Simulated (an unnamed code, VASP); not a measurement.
# Ta27CuN27: VASP beside the unnamed code

One calculation is typed for both programs; each brings its own data sets and cutoff. How far apart do they land? The structure shown is the end of the VASP relaxation below.

Calculated with the unnamed code; plane waves, with VASP 6.6.1 beside it; single point at PBEsol.

### Step 1. Set-up

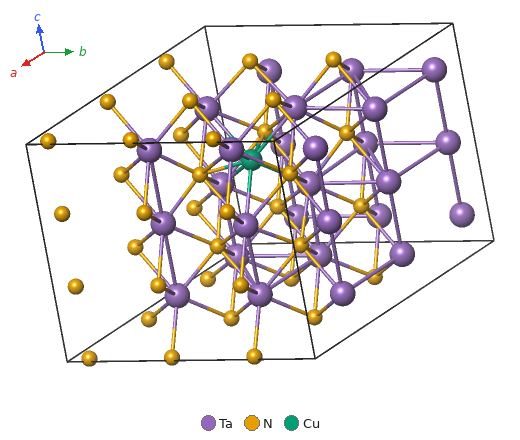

The starting structure, seen from a free direction (tantalum purple, nitrogen orange, copper teal). Bonds to atoms that aren't drawn are left out. Some periodic images of atoms are drawn too.

The cell holds 55 atoms: 27 Ta, 27 N and 1 Cu. Its edges and angles: a = 8.775 Å, b = 8.775 Å, c = 8.606 Å, α = 90.0°, β = 90.0°, γ = 120.0°. It derives from TaN. Nearest the centre at fractional (0.083, 0.208, 0.167): Cu55 at 1.43 Å, Ta4 at 1.70 Å, Ta1 at 1.70 Å, Ta13 at 2.00 Å, N46 at 2.09 Å, N47 at 2.16 Å, N31 at 2.32 Å, N28 at 2.33 Å.

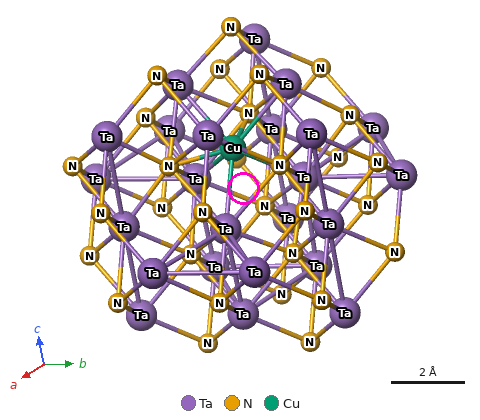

The atoms within 5 Å of the centre. A ring marks the centre wherever it is empty.

Structure file:

```xyz
55
Lattice="8.7749 0.0000 0.0000 -4.3874 7.5993 0.0000 0.0000 0.0000 8.6057" Properties=species:S:1:pos:R:3 pbc="T T T"
Ta    4.3854    7.4902    1.3491
Ta    4.3846    7.4896    4.3494
Ta    4.3847    7.5958    7.1520
Ta    7.2195    2.5811    1.3487
Ta    7.2192    2.5800    4.3496
Ta    7.3112    2.5273    7.1522
Ta    5.8462    5.0609    1.4113
Ta    5.8458    5.0603    4.2865
Ta    5.8501    5.0625    7.1519
Ta   -1.4506    7.5867    1.4020
Ta   -1.4513    7.5867    4.2973
Ta   -1.4651    7.5944    7.1528
Ta    1.5508    2.5808    1.3492
Ta    1.5507    2.5805    4.3494
Ta    1.4584    2.5273    7.1521
Ta   -0.0019    5.0777    1.4024
Ta   -0.0024    5.0776    4.2971
Ta   -0.0025    5.0610    7.1527
Ta    1.4467    7.5868    1.4024
Ta    1.4460    7.5869    4.2974
Ta    1.4599    7.5942    7.1526
Ta    4.3852    2.5301    1.4108
Ta    4.3848    2.5299    4.2867
Ta    4.3853    2.5253    7.1525
Ta    2.9245    5.0608    1.4112
Ta    2.9241    5.0604    4.2865
Ta    2.9200    5.0630    7.1523
N     1.4682    0.8353    8.5788
N     1.5944    0.7624    2.8495
N     1.4682    0.8346    5.7256
N    -0.0023    3.3823    8.5792
N    -0.0020    3.5280    2.8499
N    -0.0026    3.3824    5.7253
N    -1.4627    5.9066    8.5782
N    -1.4576    5.9103    2.8495
N    -1.4640    5.9066    5.7267
N     4.3854    0.8374    8.5781
N     4.3851    0.8317    2.8491
N     4.3848    0.8382    5.7271
N     2.9507    3.3890    8.5588
N     2.9352    3.3801    2.8486
N     2.9505    3.3890    5.7460
N     1.4584    5.9068    8.5784
N     1.4535    5.9101    2.8496
N     1.4585    5.9069    5.7270
N     7.3016    0.8349    8.5795
N     7.1755    0.7627    2.8508
N     7.3013    0.8345    5.7257
N     5.8200    3.3889    8.5585
N     5.8351    3.3799    2.8489
N     5.8197    3.3884    5.7458
N     4.3852    5.8738    8.5584
N     4.3851    5.8915    2.8488
N     4.3850    5.8731    5.7460
Cu   -0.0018    1.6842    2.8499
```

### Step 2. VASP: relaxation, PBEsol

This run makes the geometry at which the two programs are then compared.

Lines of VASP's logs that name or quote its potential files are left out.

INCAR reads:

```
SYSTEM = Ta27CuN27
PREC = Normal
ENCUT = 400
EDIFF = 1E-05
NELM = 120
ISMEAR = 1
SIGMA = 0.15
LREAL = Auto
ALGO = Fast
GGA = PS
NBANDS = 180
LASPH = .TRUE.
LORBIT = 11
LWAVE = .FALSE.
LCHARG = .FALSE.
KPAR = 6
IBRION = 2
NSW = 60
ISIF = 2
EDIFFG = -0.05
POTIM = 0.4
MAXMIX = 40
ISYM = 0
```

POSCAR reads:

```
Ta27CuN27
1.0
    8.7748913130      0.0000000000      0.0000000000
   -4.3874456565      7.5992787924      0.0000000000
    0.0000000000      0.0000000000      8.6056588401
Ta N Cu
27 27 1
Direct
    0.0041082352      0.0051912133      0.1671527828
   -0.0015160170     -0.0003315556      0.4998315096
    0.0002083235     -0.0000790281      0.8337376392
   -0.0027165318      0.3355167746      0.1653309427
   -0.0018346732      0.3350117851      0.5030615344
    0.0013357967      0.3337574770      0.8311668047
    0.0077033088      0.6689833566      0.1640188865
   -0.0016625173      0.6668955812      0.4963867238
   -0.0002197513      0.6654584690      0.8361832501
    0.3319584862     -0.0071356388      0.1667635857
    0.3311069406      0.0029203771      0.5003906868
    0.3331816628     -0.0028032258      0.8375827005
    0.3365363987      0.3305310383      0.1675331085
    0.3317677058      0.3332713013      0.4970585936
    0.3363136311      0.3307826189      0.8326452191
    0.3336241941      0.6649623979      0.1661104921
    0.3318730452      0.6663154209      0.4972795979
    0.3320628041      0.6661221600      0.8325577367
    0.6664101788     -0.0007713948      0.1684171693
    0.6657502095     -0.0003596383      0.4984550135
    0.6638026538     -0.0033279284      0.8345390165
    0.6630811216      0.3313703670      0.1675015700
    0.6670577075      0.3322802998      0.4953071209
    0.6679666767      0.3340164599      0.8300508857
    0.6674998210      0.6648214921      0.1640493468
    0.6666500073      0.6661969631      0.5004709087
    0.6653915363      0.6714361459      0.8319327232
    0.2195273270      0.1127397977     -0.0008245833
    0.2225157540      0.1102173199      0.3331944936
    0.2217998639      0.1091460486      0.6682440929
    0.2200067778      0.4421555768      0.0001790274
    0.2229351251      0.4438415468      0.3313287923
    0.2213184145      0.4398115606      0.6642708847
    0.2205212664      0.7741957026      0.0000650601
    0.2232798411      0.7801431070      0.3312073128
    0.2212340755      0.7786546549      0.6609551607
    0.5617019021      0.1092723821     -0.0016961747
    0.5574658484      0.1110062805      0.3291978484
    0.5581100716      0.1133623190      0.6656209681
    0.5555532376      0.4457234726     -0.0021120527
    0.5568170040      0.4449689639      0.3317647547
    0.5520857566      0.4438506885      0.6646321397
    0.5580276043      0.7781569858      0.0018176052
    0.5562083454      0.7784696885      0.3315136030
    0.5594266997      0.7824747979      0.6659469367
    0.8873301195      0.1106957119     -0.0011185205
    0.8874719069      0.1114748131      0.3326572258
    0.8921686788      0.1111116418      0.6674194550
    0.8906629972      0.4436529065      0.0033390507
    0.8863831429      0.4423170644      0.3324821096
    0.8867834068      0.4407564149      0.6665851046
    0.8869202375      0.7814416476     -0.0001882411
    0.8862304241      0.7753871875      0.3324398968
    0.8870059524      0.7750288039      0.6645290149
    0.0822214115      0.2069627197      0.2521827802
```

KPOINTS reads:

```
Automatic mesh
0
Gamma
3 3 2
0 0 0
```

The projector-augmented-wave data sets are Ta, N and Cu (PBE family, release 64).

Launch:

```sh
mpirun -np 6 vasp_std
```

Numbers of over 12 decimals in the logs are rounded to 6 here.

The program printed:

```text
[banner, memory and clock lines left out]
running    6 mpi-ranks, on    1 nodes
[...]
|                                                                             |
|           W    W    AA    RRRRR   N    N  II  N    N   GGGG   !!!           |
|           W    W   A  A   R    R  NN   N  II  NN   N  G    G  !!!           |
|           W    W  A    A  R    R  N N  N  II  N N  N  G       !!!           |
|           W WW W  AAAAAA  RRRRR   N  N N  II  N  N N  G  GGG   !            |
|           WW  WW  A    A  R   R   N   NN  II  N   NN  G    G                |
|           W    W  A    A  R    R  N    N  II  N    N   GGGG   !!!           |
|                                                                             |
|     For optimal performance we recommend to set                             |
|       NCORE = 2 up to number-of-cores-per-socket                            |
|     NCORE specifies how many cores store one orbital (NPAR=cpu/NCORE).      |
|     This setting can greatly improve the performance of VASP for DFT.       |
[...]
RMM:  18    -0.631247093506E+03    0.10758E-04   -0.83150E-04  4234   0.436E-02    0.121E-02
RMM:  19    -0.631247104930E+03   -0.11423E-04   -0.14240E-04  3835   0.244E-02    0.129E-02
RMM:  20    -0.631247103821E+03    0.11091E-05   -0.37317E-05  2376   0.128E-02
   1 F= -.63124710E+03 E0= -.63124250E+03  d E =-.631247E+03
[... from here on, the cycles between the ionic steps are left out ...]
  10 F= -.64182288E+03 E0= -.64181736E+03  d E =-.264053E+00
  11 F= -.64187236E+03 E0= -.64186695E+03  d E =-.313527E+00
  12 F= -.64199559E+03 E0= -.64199026E+03  d E =-.123235E+00
  13 F= -.64199742E+03 E0= -.64199208E+03  d E =-.125064E+00
  14 F= -.64201658E+03 E0= -.64201131E+03  d E =-.191645E-01
  15 F= -.64201719E+03 E0= -.64201191E+03  d E =-.197674E-01
  16 F= -.64202213E+03 E0= -.64201683E+03  d E =-.494373E-02
  17 F= -.64202215E+03 E0= -.64201685E+03  d E =-.496038E-02
  18 F= -.64202351E+03 E0= -.64201819E+03  d E =-.135851E-02
  19 F= -.64202351E+03 E0= -.64201820E+03  d E =-.136332E-02
  20 F= -.64202391E+03 E0= -.64201860E+03  d E =-.402696E-03
 trial-energy change:   -0.000403  1 .order   -0.000404   -0.000871    0.000064
 step:   0.9015(harm=  0.9015)  dis= 0.00167  next Energy=  -642.023916 (dE=-0.406E-03)
 reached required accuracy - stopping structural energy minimisation
```

Hardware: 6 MPI ranks of AMD EPYC 9R45 (Zen 5), shared host.

From OUTCAR (step 2):

```text
  Total       18.8639671     18.8024130     20.8502978     -0.0049813      0.0786200      0.0411404
  in kB       52.6678225     52.4959648     58.2136187     -0.0139077      0.2195056      0.1148631
  external PRESSURE =      54.4591354 kB  Pullay stress =       0.0000000 kB

 POSITION                                       TOTAL-FORCE (eV/Angst)
 -----------------------------------------------------------------------------------
      4.38540      7.49016      1.34910        -0.001725      0.008862      0.005779
      4.38463      7.48958      4.34936         0.002552     -0.005446      0.002131
      4.38470      7.59583      7.15203         0.003850      0.004924      0.005611
      7.21952      2.58107      1.34866         0.013168     -0.009287      0.027377
      7.21915      2.58003      4.34957         0.001391      0.005065     -0.008845
      7.31118      2.52727      7.15224         0.007347     -0.001467     -0.000166
      5.84623      5.06091      1.41130         0.005909     -0.000044      0.003936
      5.84583      5.06031      4.28645         0.007578     -0.000737      0.008666
      5.85009      5.06254      7.15186         0.000864      0.003961      0.007346
     -1.45058      7.58670      1.40201        -0.008452      0.001792      0.005928
     -1.45129      7.58671      4.29731         0.001171     -0.002150     -0.015995
     -1.46511      7.59436      7.15275         0.003439     -0.005958     -0.010629
      1.55075      2.58081      1.34917         0.000241     -0.000564     -0.000410
      1.55071      2.58053      4.34940         0.005689      0.003193      0.003876
[...]
-----------------------------------------------------------------------------------
    total drift:                               -0.027758     -0.080549     -0.006079

  FREE ENERGIE OF THE ION-ELECTRON SYSTEM (eV)
  ---------------------------------------------------
  free  energy   TOTEN  =      -642.0239132583 eV

  energy  without entropy=     -642.0079843433  energy(sigma->0) =     -642.01860362

 reached required accuracy - stopping structural energy minimisation

[... 1 further part left out ...]
```

(Continued in part 2 of 2.)

[Lines on the potential files, build, host, timing and source positions are cut from VASP's logs without a mark.]

[Logs are printed without paths, hosts, clocks, repeated set-up lines and the standing remarks that a program may print on its own settings, such as how far it seeks lower states.]

[Hosts, paths, dates, database ids (printed as entryN), source tags and the programs' standing remarks are cut or masked in the printed files.]
